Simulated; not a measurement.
# Fe₃Ge: spin-wave dispersion

Fe₃Ge (space group Pm3̄m, No. 221); a = 3.661 Å. Magnons computed with PBEsol, from exchange couplings between the atomic moments.

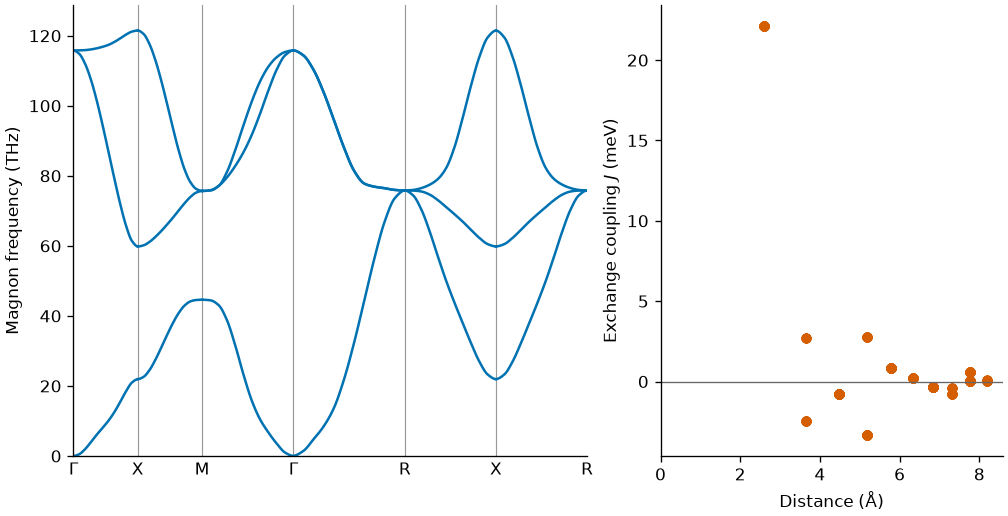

The order computed is ferromagnetic, with moments of 2.21 μB on Fe. Of the magnetic orders that were compared for this material it has the lowest energy; the real crystal may still order differently. Three branches, one for each magnetic atom of the cell, reach up to 121.48 THz, at X. From Γ towards X the energy starts as the square of the wavevector, as it should in a ferromagnet. The right-hand panel shows the strongest couplings. The largest, 22.2 meV between Fe atoms 2.59 Å apart, favours parallel moments. Energies are minus the sum of J e·e′ over all pairs, each counted twice, with unit vectors e. Spin–orbit coupling, which would open a small gap at Γ, and the damping by electron–hole excitations are left out. In a metal that damping can wash out the upper part of the spectrum.

The structure is taken as given: this run doesn't tell whether it is the form that the compound takes at room conditions.

The run (SCF, exchange couplings and bands, from a saved state, PBEsol, spin-polarised, Fe3Ge, 4 atoms, k-mesh 10×10×10, cutoff 420 eV) took 20 min on 4 threads of Arm Neoverse V1, shared host. The earlier runs whose files it reads are not counted.
